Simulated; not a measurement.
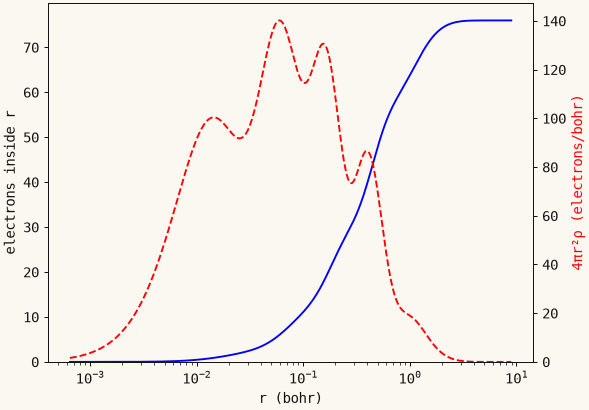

Pt²⁺ (Z = 78, 76 electrons) in the configuration [Xe] 4f14 5d8 (high spin). The calculation used the in-house radial solver at this level: non-relativistic Kohn-Sham, r2SCAN, spin-polarised, spherical densities, point nucleus.

The plot shows the number of electrons inside radius r (solid) and the radial density 4πr²ρ (dashed).

Q: Describe it and give its main numbers.

Answer: The count levels off at 76 electrons. Half of them lie within 0.378 bohr, 90 % within 1.27 bohr and 99 % within 2.38 bohr. The radial density has minima at 0.0252, 0.103 and 0.282 bohr, where the count stands at 1.9, 11.5 and 30.4; these part the shells that the density resolves.

Run time: the run behind this took 0.21 s of wall time on one thread (processor not recorded).
